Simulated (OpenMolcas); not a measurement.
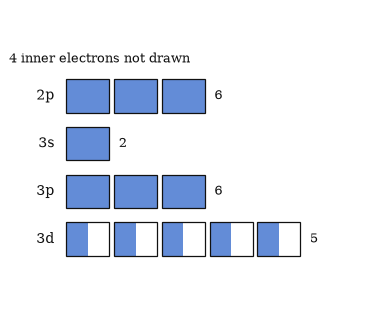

**Figure 1.** The outer shells of the leading configuration of the lowest level: a box for each of the 2l + 1 orbitals, shaded by the share of the shell that is filled, with the electron count at the right.

## Run report: Co⁴⁺, multiconfigurational calculation

System: Co⁴⁺, among 4 point charges of −1 e at 1.72 Å, square (D4h), whose field is part of the energies.
Method: state-averaged SS-CASPT2, IPEA shift 0.25, imaginary shift 0.1 hartree, closed shells 3s 3p correlated, active space 5 electrons in the shell 3d, basis ANO-RCC-VDZP, DKH2 scalar Hamiltonian, spin-orbit coupling by RASSI with atomic mean-field integrals (OpenMolcas).

The program's output (extracts):
```
--- CASPT2 ---
Orbital specifications:
      -----------------------

      Symmetry species                           1   2
                                                ag  au
      Frozen orbitals                            2   3
      Inactive orbitals                          1   3
      Active orbitals                            5   0
      Secondary orbitals                         7  13
      Deleted orbitals                           0   0
      Number of basis functions                 15  19
Type of calculation                        SS-CASPT2
      Fock operator                              state-specific
      IPEA shift                                 0.25
      Real shift                                 0.00
      Imaginary shift                            0.10
      The input orbitals will be transformed to quasi-canonical
Reference energy:       -1392.9591866973
      E2 (Non-variational):      -0.2482963575
      Shift correction:          -0.0000458090
      E2 (Variational):          -0.2483421665
      Total energy:           -1393.2075288639
      Residual norm:              0.0000009704
      Reference weight:           0.96898
      Contributions to the CASPT2 correlation energy
      Active & Virtual Only:         -0.0452151319
      One Inactive Excited:          -0.1311138347
      Two Inactive Excited:          -0.0719673909
::    CASPT2 Root  1     Total energy:  -1393.20752886
--- CASPT2 ---
Orbital specifications:
      -----------------------

      Symmetry species                           1   2
                                                ag  au
      Frozen orbitals                            2   3
      Inactive orbitals                          1   3
      Active orbitals                            5   0
      Secondary orbitals                         7  13
      Deleted orbitals                           0   0
      Number of basis functions                 15  19
Type of calculation                        SS-CASPT2
      Fock operator                              state-specific
      IPEA shift                                 0.25
      Real shift                                 0.00
      Imaginary shift                            0.10
      The input orbitals will be transformed to quasi-canonical
Reference energy:       -1392.7722336640
      E2 (Non-variational):      -0.2587952085
      Shift correction:          -0.0000520147
      E2 (Variational):          -0.2588472233
      Total energy:           -1393.0310808873
      Residual norm:              0.0000003554
      Reference weight:           0.96696
      Contributions to the CASPT2 correlation energy
      Active & Virtual Only:         -0.0482951209
      One Inactive Excited:          -0.1390064315
      Two Inactive Excited:          -0.0714936561
Reference energy:       -1392.7722336640
      E2 (Non-variational):      -0.2587952081
      Shift correction:          -0.0000520147
      E2 (Variational):          -0.2588472228
      Total energy:           -1393.0310808868
      Residual norm:              0.0000003554
      Reference weight:           0.96696
      Contributions to the CASPT2 correlation energy
      Active & Virtual Only:         -0.0482951195
      One Inactive Excited:          -0.1390064318
      Two Inactive Excited:          -0.0714936568
::    CASPT2 Root  1     Total energy:  -1393.03108089
::    CASPT2 Root  2     Total energy:  -1393.03108089
::    CASPT2 Root  3     Total energy:  -1393.03053470
::    CASPT2 Root  4     Total energy:  -1393.02841747
::    CASPT2 Root  5     Total energy:  -1393.02748023
::    CASPT2 Root  6     Total energy:  -1393.02748023
::    CASPT2 Root  7     Total energy:  -1393.02624564
::    CASPT2 Root  8     Total energy:  -1393.02588779
::    CASPT2 Root  9     Total energy:  -1393.02356317
::    CASPT2 Root 10     Total energy:  -1393.01593432
::    CASPT2 Root 11     Total energy:  -1393.01593433
::    CASPT2 Root 12     Total energy:  -1393.00139261
::    CASPT2 Root 13     Total energy:  -1392.99753564
::    CASPT2 Root 14     Total energy:  -1392.99514014
::    CASPT2 Root 15     Total energy:  -1392.98665003
::    CASPT2 Root 16     Total energy:  -1392.98148434
::    CASPT2 Root 17     Total energy:  -1392.98148434
::    CASPT2 Root 18     Total energy:  -1392.91094281
::    CASPT2 Root 19     Total energy:  -1392.90667443
::    CASPT2 Root 20     Total energy:  -1392.90667443
::    CASPT2 Root 21     Total energy:  -1392.90264981
::    CASPT2 Root 22     Total energy:  -1392.89991092
::    CASPT2 Root 23     Total energy:  -1392.89991092
::    CASPT2 Root 24     Total energy:  -1392.89387809
--- CASPT2 ---
Orbital specifications:
      -----------------------

      Symmetry species                           1   2
                                                ag  au
      Frozen orbitals                            2   3
      Inactive orbitals                          1   3
      Active orbitals                            5   0
      Secondary orbitals                         7  13
      Deleted orbitals                           0   0
      Number of basis functions                 15  19
Type of calculation                        SS-CASPT2
      Fock operator                              state-specific
      IPEA shift                                 0.25
      Real shift                                 0.00
      Imaginary shift                            0.10
      The input orbitals will be transformed to quasi-canonical
Reference energy:       -1392.6898292949
      E2 (Non-variational):      -0.2563019834
      Shift correction:          -0.0000502120
      E2 (Variational):          -0.2563521954
      Total energy:           -1392.9461814903
      Residual norm:              0.0000001923
      Reference weight:           0.96761
      Contributions to the CASPT2 correlation energy
      Active & Virtual Only:         -0.0452633004
      One Inactive Excited:          -0.1472344542
      Two Inactive Excited:          -0.0638042287
Reference energy:       -1392.6893703267
      E2 (Non-variational):      -0.2566139086
      Shift correction:          -0.0000504934
      E2 (Variational):          -0.2566644020
      Total energy:           -1392.9460347287
      Residual norm:              0.0000001961
      Reference weight:           0.96750
      Contributions to the CASPT2 correlation energy
      Active & Virtual Only:         -0.0452991225
      One Inactive Excited:          -0.1475270159
      Two Inactive Excited:          -0.0637877702
::    CASPT2 Root  1     Total energy:  -1392.94618149
::    CASPT2 Root  2     Total energy:  -1392.94603473
::    CASPT2 Root  3     Total energy:  -1392.94603473
::    CASPT2 Root  4     Total energy:  -1392.94498357
::    CASPT2 Root  5     Total energy:  -1392.94460306
::    CASPT2 Root  6     Total energy:  -1392.94409443
::    CASPT2 Root  7     Total energy:  -1392.94437785
::    CASPT2 Root  8     Total energy:  -1392.94437785
::    CASPT2 Root  9     Total energy:  -1392.94298653
::    CASPT2 Root 10     Total energy:  -1392.94251678
::    CASPT2 Root 11     Total energy:  -1392.94251678
::    CASPT2 Root 12     Total energy:  -1392.94306564
::    CASPT2 Root 13     Total energy:  -1392.94293638
::    CASPT2 Root 14     Total energy:  -1392.93448674
::    CASPT2 Root 15     Total energy:  -1392.93008221
::    CASPT2 Root 16     Total energy:  -1392.93008222
::    CASPT2 Root 17     Total energy:  -1392.92716621
::    CASPT2 Root 18     Total energy:  -1392.92916691
::    CASPT2 Root 19     Total energy:  -1392.91998506
::    CASPT2 Root 20     Total energy:  -1392.92154697
::    CASPT2 Root 21     Total energy:  -1392.92154697
::    CASPT2 Root 22     Total energy:  -1392.91830267
::    CASPT2 Root 23     Total energy:  -1392.91830267
::    CASPT2 Root 24     Total energy:  -1392.91334846
::    CASPT2 Root 25     Total energy:  -1392.90567332
::    CASPT2 Root 26     Total energy:  -1392.90398415
::    CASPT2 Root 27     Total energy:  -1392.90365897
::    CASPT2 Root 28     Total energy:  -1392.90495797
::    CASPT2 Root 29     Total energy:  -1392.90495797
::    CASPT2 Root 30     Total energy:  -1392.90284464
```

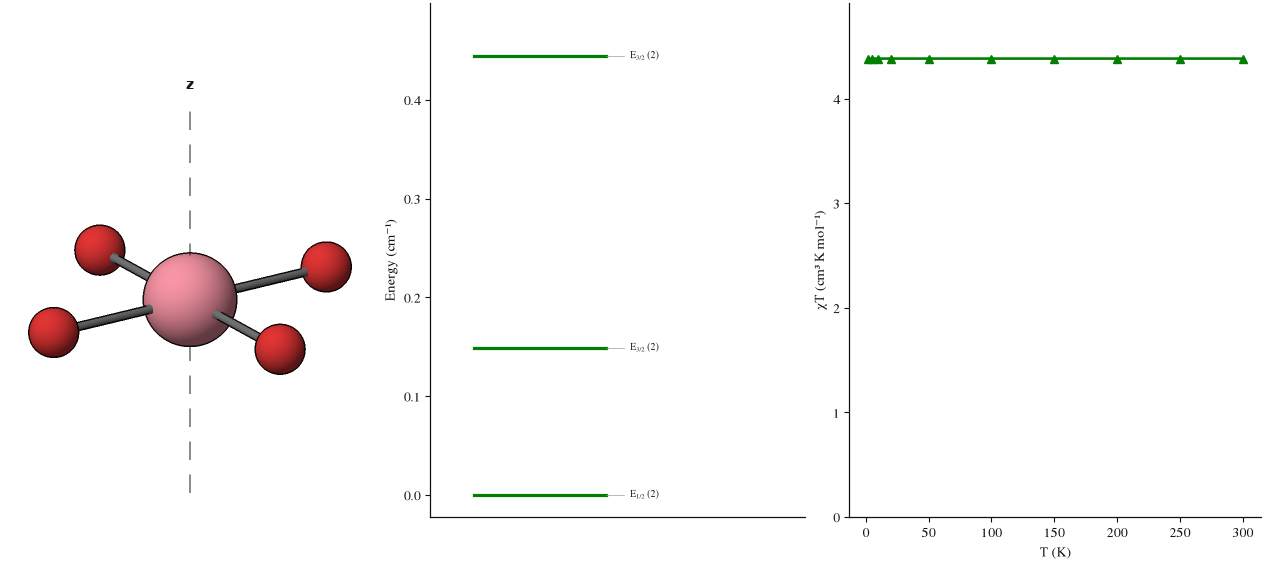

**Figure 2.** Co⁴⁺ (3d⁵) among 4 point charges of −1 e at 1.72 Å, arranged as: square (D4h), with its levels and susceptibility. Labels give the representation in O, Td, D4 or D3 as the site allows (double group for half-integer spin) where it could be assigned and, in brackets, the degeneracy; spin-free states, where drawn, share the zero of the spin-orbit levels. Powder susceptibility by Van Vleck's formula. The ground level is E₁/₂, a Kramers doublet, 100 % from states of spin multiplicity 6. Its principal g values are 2.00, 6.01 and 6.01, easy-plane. The next level lies at 0.15 cm⁻¹ (E₃/₂). χT is 4.38 cm³ K mol⁻¹ at 2 K and 4.38 at 300 K, an effective moment of 5.92 μB.

The input:
```
&GATEWAY
Coord
1

Co 0.0 0.0 0.0
Basis=ANO-RCC-VDZP
Group=XYZ
NoMove
AngMom=0.0 0.0 0.0
AMFI
XField
2 Angstrom 0
1.720000 0.000000 0.000000 -1.000000
0.000000 1.720000 0.000000 -1.000000
&SEWARD
&RASSCF
FileOrb=start.orb
Symmetry=1
Spin=6
nActEl=5 0 0
Inactive=3 6
Ras2=5 0
CIRoot=1 1 1
SDav=1
CIMx=300
Iter=120 100
PrWF=0.3
OrbListing=Nothing
MaxOrb=0
>>> COPY $Project.JobIph JOB001
&RASSCF
FileOrb=start.orb
Symmetry=1
Spin=4
nActEl=5 0 0
Inactive=3 6
Ras2=5 0
CIRoot=24 24 1
SDav=24
CIMx=300
Iter=120 100
PrWF=0.3
OrbListing=Nothing
MaxOrb=0
>>> COPY $Project.JobIph JOB002
&RASSCF
FileOrb=start.orb
Symmetry=1
Spin=2
nActEl=5 0 0
Inactive=3 6
Ras2=5 0
CIRoot=75 75 1
SDav=75
CIMx=300
Iter=120 100
PrWF=0.3
OrbListing=Nothing
MaxOrb=0
>>> COPY $Project.JobIph JOB003
&RASSI
NrOfJobIphs=3 1 24 75
1
1 2 3 4 5 6 7 8 9 10 11 12 13 14 15 16 17 18 19 20 21 22 23 24
1 2 3 4 5 6 7 8 9 10 11 12 13 14 15 16 17 18 19 20 21 22 23 24 25 26 27
28 29 30 31 32 33 34 35 36 37 38 39 40 41 42 43 44 45 46 47 48 49 50 51
52 53 54 55 56 57 58 59 60 61 62 63 64 65 66 67 68 69 70 71 72 73 74 75
IphNames
JOB001
JOB002
JOB003
EJob
SpinOrbit
DIPRint=1.0
SOCoupling=1000.0
Subsets=2
Property=9
'ANGMOM' 1 'ANGMOM' 2 'ANGMOM' 3 'MLTPL  1' 1 'MLTPL  1' 2 'MLTPL  1' 3
'AMFI' 1 'AMFI' 2 'AMFI' 3
SOProperty=3
'ANGMOM' 1 'ANGMOM' 2 'ANGMOM' 3
>>> COPY JOB001 $Project.JobIph
&CASPT2
Multistate=1 1
Frozen=2 3
IPEA=0.25
Imaginary=0.1
MaxIter=60
WThr=0.0 0.3 0.05
PrWF=0.5
NoMix
>>> COPY JOB002 $Project.JobIph
&CASPT2
Multistate=24 1 2 3 4 5 6 7 8 9 10 11 12 13 14 15 16 17 18 19 20 21 22
23 24
NoMult
Frozen=2 3
IPEA=0.25
Imaginary=0.1
MaxIter=60
WThr=0.0 0.3 0.05
PrWF=0.5
NoMix
>>> COPY JOB003 $Project.JobIph
&CASPT2
Multistate=75 1 2 3 4 5 6 7 8 9 10 11 12 13 14 15 16 17 18 19 20 21 22
23 24 25 26 27 28 29 30 31 32 33 34 35 36 37 38 39 40 41 42 43 44 45 46
47 48 49 50 51 52 53 54 55 56 57 58 59 60 61 62 63 64 65 66 67 68 69 70
71 72 73 74 75
NoMult
Frozen=2 3
IPEA=0.25
Imaginary=0.1
MaxIter=60
WThr=0.0 0.3 0.05
PrWF=0.5
NoMix
```

The file start.orb holds starting orbitals from an earlier step. A driver script formed the levels outside the program, from RASSI's spin-orbit matrix and the CASPT2 energies (for multi-state variants, the effective Hamiltonian), averaged over the components of each term or state. The log and the time are those of the CASPT2 step.

Summary:

```tsv
quantity	value
outcome	converged
energy of the lowest spin-free term	−1393.20753 hartree
energy of the lowest spin-orbit level	−1393.20778 hartree
CASPT2 correlation energy	−0.2483 hartree
largest spread among components of a term	0.0 cm⁻¹
lowest reference weight	0.960
hardware	1 CPU thread, shared host
wall time	6.3 s
```

Remarks:

Caveats: point charges lack covalency, field too small at true ligand charges; small active space favours high spin, ground spin may be wrong.
